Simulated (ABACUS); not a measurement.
## Band-structure run of RuSi (part 1 of 2)

System: RuSi (P2₁3, 8 atoms in the cell).
Method: Kohn-Sham DFT of a periodic cell, PBEsol, GBRV ultrasoft 1.5 PBEsol, no spin polarisation (ABACUS 3.10.1).

The structure derives from a Materials Project entry.

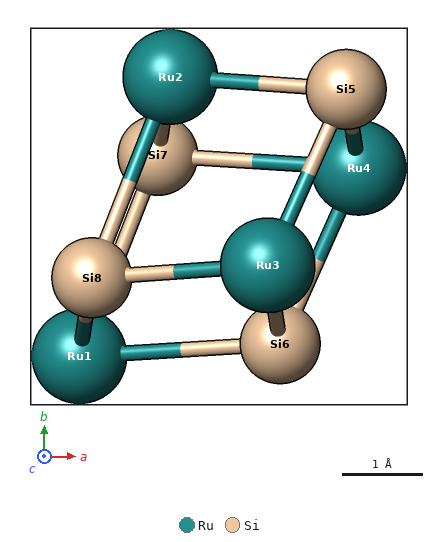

Fig. 1: The input geometry (ball-and-stick view of the cell of the calculation, along the c axis; atoms are numbered from 1 in the order of the input).

The input
```
INPUT_PARAMETERS
suffix              SiRu
calculation         scf
basis_type          pw
pseudo_dir          ./
symmetry            1
dft_functional      pbesol
ecutwfc             40
pseudo_rcut         10
nspin               1
nbands              54
ks_solver           dav
smearing_method     fd
smearing_sigma      0.00367493
scf_thr             1e-08
scf_nmax            100
mixing_type         broyden
mixing_beta         0.7
cal_force           1
cal_stress          1
ecutrho             320
out_chg             1
kpar                4
```

File STRU
```
ATOMIC_SPECIES
Ru 101.0700 ru_pbesol_v1.2.uspp.F.UPF
Si 28.0850 si_pbesol_v1.uspp.F.UPF

LATTICE_CONSTANT
1.8897261246

LATTICE_VECTORS
4.7085953800 0.0000000000 0.0000000000
0.0000000000 4.7085953800 0.0000000000
0.0000000000 0.0000000000 4.7085953800

ATOMIC_POSITIONS
Direct

Ru
0.0
4
0.1294055100 0.1294055100 0.1294055100 1 1 1
0.3705944900 0.8705944900 0.6294055100 1 1 1
0.6294055100 0.3705944900 0.8705944900 1 1 1
0.8705944900 0.6294055100 0.3705944900 1 1 1

Si
0.0
4
0.8375777300 0.8375777300 0.8375777300 1 1 1
0.6624222700 0.1624222700 0.3375777300 1 1 1
0.3375777300 0.6624222700 0.1624222700 1 1 1
0.1624222700 0.3375777300 0.6624222700 1 1 1
```

File KPT
```
K_POINTS
0
Gamma
5 5 5 0 0 0
```

Machine: 4 threads of Intel Xeon @ 2.50GHz (Skylake/Cascade Lake), 32 GiB of memory available, shared host.

Launch command:
```bash
OMP_NUM_THREADS=1 mpirun -np 4 abacus > log
```

What the program printed
```
ABACUS v3.10.1

               Atomic-orbital Based Ab-initio Computation at UStc

 ------------------------------------------------------------------------------------

 READING GENERAL INFORMATION
                           global_out_dir = OUT.SiRu/
                           global_in_card = INPUT
                               pseudo_dir = ./
                              orbital_dir =
                                    DSIZE = 4
                                    GSIZE = 1

 READING UNITCELL INFORMATION
                                    ntype = 2
                  lattice constant (Bohr) = 1.88973
              lattice constant (Angstrom) = 1

 READING ATOM TYPE 1
                               atom label = Ru
                      L=0, number of zeta = 1
                      L=1, number of zeta = 1
                      L=2, number of zeta = 1
             number of atom for this type = 4

 READING ATOM TYPE 2
                               atom label = Si
                      L=0, number of zeta = 1
                      L=1, number of zeta = 1
                      L=2, number of zeta = 1
             number of atom for this type = 4

                        TOTAL ATOM NUMBER = 8
DIRECT COORDINATES
    atom                   x                   y                   z     mag                  vx                  vy                  vz
taud_Ru1            0.1294055100        0.1294055100        0.1294055100  0.0000        0.0000000000        0.0000000000        0.0000000000
taud_Ru2            0.3705944900        0.8705944900        0.6294055100  0.0000        0.0000000000        0.0000000000        0.0000000000
taud_Ru3            0.6294055100        0.3705944900        0.8705944900  0.0000        0.0000000000        0.0000000000        0.0000000000
taud_Ru4            0.8705944900        0.6294055100        0.3705944900  0.0000        0.0000000000        0.0000000000        0.0000000000
taud_Si1            0.8375777300        0.8375777300        0.8375777300  0.0000        0.0000000000        0.0000000000        0.0000000000
taud_Si2            0.6624222700        0.1624222700        0.3375777300  0.0000        0.0000000000        0.0000000000        0.0000000000
taud_Si3            0.3375777300        0.6624222700        0.1624222700  0.0000        0.0000000000        0.0000000000        0.0000000000
taud_Si4            0.1624222700        0.3375777300        0.6624222700  0.0000        0.0000000000        0.0000000000        0.0000000000

                          Volume (Bohr^3) = 704.483
                             Volume (A^3) = 104.394

 Lattice vectors: (Cartesian coordinate: in unit of a_0)
              +4.7086                  +0                  +0
                   +0             +4.7086                  +0
                   +0                  +0             +4.7086
 Reciprocal vectors: (Cartesian coordinate: in unit of 2 pi/a_0)
            +0.212378                  -0                  +0
                   -0           +0.212378                  -0
                   +0                  -0           +0.212378
 The esolver type has been set to : ksdft_pw

                PAO radial cut off (Bohr) = 10

 Read in pseudopotential file is ru_pbesol_v1.2.uspp.F.UPF
                     pseudopotential type = US
          exchange-correlation functional = PBEsol
                 nonlocal core correction = 1
                        valence electrons = 16
                                     lmax = 2
                           number of zeta = 5
                     number of projectors = 6
                           L of projector = 0
                           L of projector = 0
                           L of projector = 1
                           L of projector = 1
                           L of projector = 2
                           L of projector = 2
 XC functional updated to : pbesol
          exchange-correlation functional = PBESOL
                PAO radial cut off (Bohr) = 10

 Read in pseudopotential file is si_pbesol_v1.uspp.F.UPF
                     pseudopotential type = US
          exchange-correlation functional = PBEsol
                 nonlocal core correction = 1
                        valence electrons = 4
                                     lmax = 2
                           number of zeta = 2
                     number of projectors = 6
                           L of projector = 0
                           L of projector = 0
                           L of projector = 1
                           L of projector = 1
                           L of projector = 2
                           L of projector = 2
 XC functional updated to : pbesol
          exchange-correlation functional = PBESOL
     initial pseudo atomic orbital number = 68

 SETUP THE ELECTRONS NUMBER
            electron number of element Ru = 16
      total electron number of element Ru = 64
            electron number of element Si = 4
      total electron number of element Si = 16
            AUTOSET number of electrons:  = 80
                           occupied bands = 40
                                   NBANDS = 54
                                   NLOCAL = 72

%%%%%%%%%%%%%%%%%%%%%%%%%%%%%%%%%%%%%%%%%%%%%%%%%%%%%%%%%%%%%%%%%%%%%%%%%%%%%%%%%%%%%%%%%%%%%%%%%%%%%%%%%%
 Warning: the number of valence electrons in pseudopotential > 8 for Ru: [Kr] 4d7 5s1
 Pseudopotentials with additional electrons can yield (more) accurate outcomes, but may be less efficient.
 If you're confident that your chosen pseudopotential is appropriate, you can safely ignore this warning.
%%%%%%%%%%%%%%%%%%%%%%%%%%%%%%%%%%%%%%%%%%%%%%%%%%%%%%%%%%%%%%%%%%%%%%%%%%%%%%%%%%%%%%%%%%%%%%%%%%%%%%%%%%

 SETUP THE PLANE WAVE BASIS
 energy cutoff for charge/potential (unit:Ry) = 160
            fft grid for charge/potential = [ 36, 36, 36 ]
                        fft grid division = [ 1, 1, 1 ]
        big fft grid for charge/potential = [ 54, 54, 54 ]
                                     nbxx = 157464
                                     nrxx = 46656

 SETUP PLANE WAVES FOR CHARGE/POTENTIAL
                    number of plane waves = 23871
                         number of sticks = 1005

 PARALLEL PW FOR CHARGE/POTENTIAL
     PROC   COLUMNS(POT)             PW
        1           1005          23871
 --------------- sum -------------------
        1           1005          23871
                            number of |g| = 269
                                  max |g| = 14.4334
                                  min |g| = 0

 energy cutoff for dense charge/potential (unit:Ry) = 320
      fft grid for dense charge/potential = [ 54, 54, 54 ]
                                     nrxx = 157464

 SETUP PLANE WAVES FOR dense CHARGE/POTENTIAL
                    number of plane waves = 68051
                         number of sticks = 2025

 PARALLEL PW FOR dense CHARGE/POTENTIAL
     PROC   COLUMNS(POT)             PW
        1           2025          68051
 --------------- sum -------------------
        1           2025          68051
                            number of |g| = 536
                                  max |g| = 28.9118
                                  min |g| = 0

----------- Double Check Mixing Parameters Begin ------------
mixing_type: broyden
mixing_beta: 0.7
mixing_gg0: 1
mixing_gg0_min: 0.1
mixing_ndim: 8
----------- Double Check Mixing Parameters End ------------

 LATTICE VECTORS: (CARTESIAN COORDINATE: IN UNIT OF A0)
              +4.7086                  +0                  +0
                   +0             +4.7086                  +0
                   +0                  +0             +4.7086
                       right hand lattice = 1
                                   NORM_A = 4.7086
                                   NORM_B = 4.7086
                                   NORM_C = 4.7086
                           ALPHA (DEGREE) = 90
                           BETA  (DEGREE) = 90
                           GAMMA (DEGREE) = 90

 The lattice vectors have been changed (STRU_SIMPLE.cif)

(for optimal symmetric configuration:)
                             BRAVAIS TYPE = 1
                     BRAVAIS LATTICE NAME = 01. Cubic P (simple)
                                    ibrav = 1
                                    IBRAV = 1
                                  BRAVAIS = SIMPLE CUBIC
                       LATTICE CONSTANT A = 4.7086
Original cell was already a primitive cell.
                        ROTATION MATRICES = 48
              PURE POINT GROUP OPERATIONS = 3
                   SPACE GROUP OPERATIONS = 12
                              POINT GROUP = C_3
                                       C2 = 3
                                       C3 = 8
                                       C4 = 0
                                       C6 = 0
                                       S1 = 0
                                       S3 = 0
                                       S4 = 0
                                       S6 = 0
               POINT GROUP IN SPACE GROUP = T

 SETUP K-POINTS
                                    nspin = 1
                   Input type of k points = Monkhorst-Pack(Gamma)
                                   nkstot = 125
                       right hand lattice = 1
(for reciprocal lattice: )
                             BRAVAIS TYPE = 1
                     BRAVAIS LATTICE NAME = 01. Cubic P (simple)
                                    ibrav = 1
                       right hand lattice = 1
(for k-lattice: )
                             BRAVAIS TYPE = 1
                     BRAVAIS LATTICE NAME = 01. Cubic P (simple)
                                    ibrav = 1
                       right hand lattice = 1
                        ROTATION MATRICES = 48
                               nkstot_ibz = 11
K-POINTS REDUCTION ACCORDING TO SYMMETRY
     IBZ    DIRECT_X    DIRECT_Y    DIRECT_Z  WEIGHT  ibz2bz
       1  0.00000000  0.00000000  0.00000000  0.0080       0
       2  0.20000000  0.00000000  0.00000000  0.0480       1
       3  0.40000000  0.00000000  0.00000000  0.0480       2
       4  0.20000000  0.20000000  0.00000000  0.0960       6
       5  0.40000000  0.20000000  0.00000000  0.0960       7
       6  0.20000000  0.40000000  0.00000000  0.0960      11
       7  0.40000000  0.40000000  0.00000000  0.0960      12
       8  0.20000000  0.20000000  0.20000000  0.0640      31
       9  0.40000000  0.20000000  0.20000000  0.1920      32
      10  0.40000000  0.40000000  0.20000000  0.1920      37
      11  0.40000000  0.40000000  0.40000000  0.0640      62

                               nkstot now = 11
[... K-POINTS DIRECT COORDINATES: 11 rows ...]

           k-point number in this process = 3
       minimum distributed K point number = 2
[... stars of the k points ...]

[... K-POINTS CARTESIAN COORDINATES: 3 rows ...]

[... K-POINTS DIRECT COORDINATES: 3 rows ...]

 SETUP PLANE WAVES FOR WAVE FUNCTIONS
     energy cutoff for wavefunc (unit:Ry) = 40
              fft grid for wave functions = [ 36, 36, 36 ]
                    number of plane waves = 3407
                         number of sticks = 277

 PARALLEL PW FOR WAVE FUNCTIONS
     PROC   COLUMNS(POT)             PW
        1            277           3407
 --------------- sum -------------------
        1            277           3407

 SETUP NONLOCAL PSEUDOPOTENTIALS IN PLANE WAVE BASIS
 Ru non-local projectors:
 projector 1 L=0
 projector 2 L=0
 projector 3 L=1
 projector 4 L=1
 projector 5 L=2
 projector 6 L=2
 Si non-local projectors:
 projector 1 L=0
 projector 2 L=0
 projector 3 L=1
 projector 4 L=1
 projector 5 L=2
 projector 6 L=2
      TOTAL NUMBER OF NONLOCAL PROJECTORS = 144

 Init Non-Local PseudoPotential table :
 Init Non-Local-Pseudopotential done.

                                     npwx = 2998

 Make real space PAO into reciprocal space.
       max mesh points in Pseudopotential = 787
     dq(describe PAO in reciprocal space) = 0.01
                                    max q = 763

 number of pseudo atomic orbitals for Ru is 5
WARNING: norm of atomic wavefunction # 4 of atomic type Ru is 0.999993, renormalized
WARNING: norm of atomic wavefunction # 5 of atomic type Ru is 0.999669, renormalized

 number of pseudo atomic orbitals for Si is 2
WARNING: norm of atomic wavefunction # 2 of atomic type Si is 0.999839, renormalized

 -------------------------------------------
 SELF-CONSISTENT
 -------------------------------------------
                                 init_chg = atomic

 PW ALGORITHM --------------- ION=   1  ELEC=   1--------------------------------

 Density error is 8.24607552484
                          Error Threshold = 0.01
```

The PBEsol band structure behind this (8 atoms in its input) took 99 s of wall time on 4 MPI ranks of Intel Xeon Platinum 8259CL (Skylake/Cascade Lake). The machine was shared, so the time is rough.
